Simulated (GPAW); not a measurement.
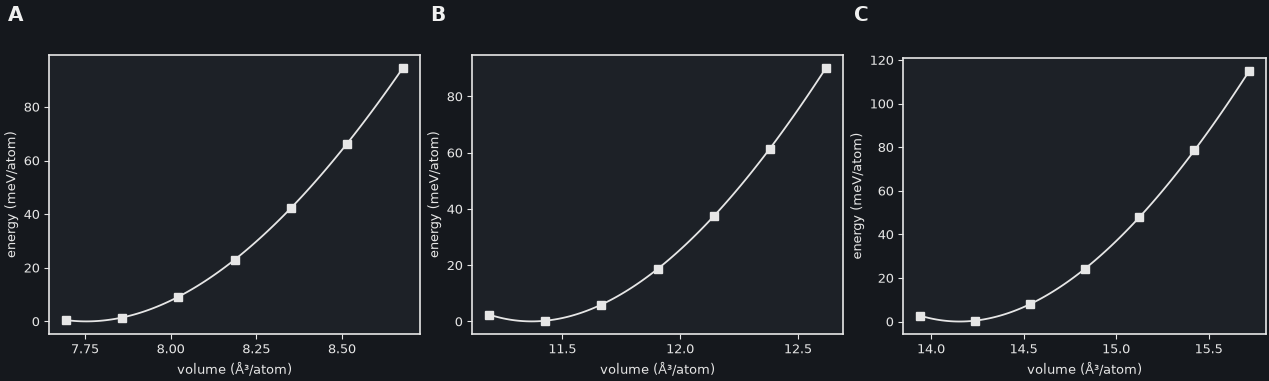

Each panel shows the energy against volume for one of these solids: CoCN, R3m (No. 160); MnPt₃, Pm-3m (No. 221); Ni₃Pt, Pm-3m (No. 221).

How it was computed, with GPAW 26.7.0: PAW DFT in plane waves, on a grid or in atomic orbitals, collinear spins; energies at scaled volumes of the given cell, shape and fractions fixed, counted from the fit's minimum, third-order Birch-Murnaghan fit. Level: LDA, collinear spin.

Which panel belongs to which solid?

A is CoCN (energy from 0.48 meV/atom to 94.53 meV/atom, V0 7.754 Å³/atom, B0 336 GPa); B is Ni₃Pt (energy from 0.25 meV/atom to 90.13 meV/atom, V0 11.37 Å³/atom, B0 262 GPa); C is MnPt₃ (energy from 0 meV/atom to 115 meV/atom, V0 14.15 Å³/atom, B0 262 GPa).

For CoCN, limits of the calculation: shape and atomic fractions are frozen while scaling, which makes layered, chain and framework solids too stiff.

For MnPt₃, limits of the calculation: spin-orbit coupling left out, heavy elements.

For Ni₃Pt, limits of the calculation: nickel data set pressure off other codes; spin-orbit coupling left out, heavy elements.

Run times: 3 timed runs behind this (LDA equation of state; inputs of 3 to 4 atoms) took 5.3 to 15 min of wall time each, on one thread of various AMD EPYC and Arm Neoverse processors. The hosts were shared with other jobs, which can slow a run.
